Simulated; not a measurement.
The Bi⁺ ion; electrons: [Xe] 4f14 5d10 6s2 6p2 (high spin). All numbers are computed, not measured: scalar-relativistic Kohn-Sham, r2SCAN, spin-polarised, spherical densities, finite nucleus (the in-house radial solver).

Wanted: the number of electrons inside radius r (solid) and the radial density 4πr²ρ (dashed).

The count levels off at 82 electrons. Half of them lie within 0.362 bohr, 90 % within 1.32 bohr and 99 % within 3.14 bohr. The radial density has minima at 0.0202, 0.0868 and 0.245 bohr, where the count stands at 1.9, 11.0 and 30.0; these part the shells that the density resolves.

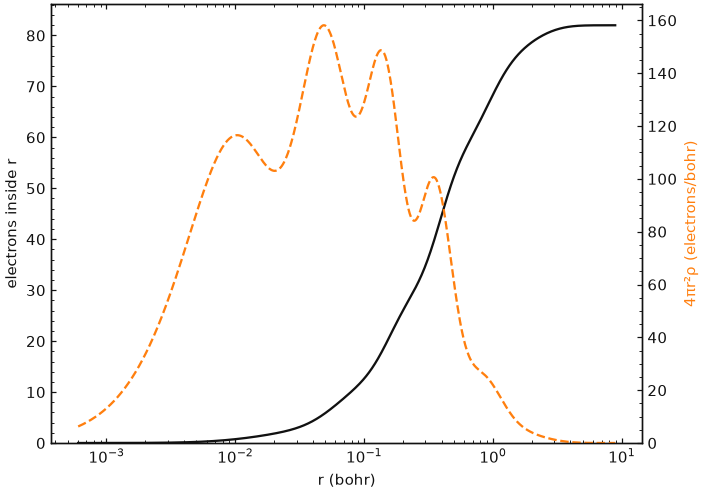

Run time: the run behind this took 0.34 s of wall time on one thread (processor not recorded).
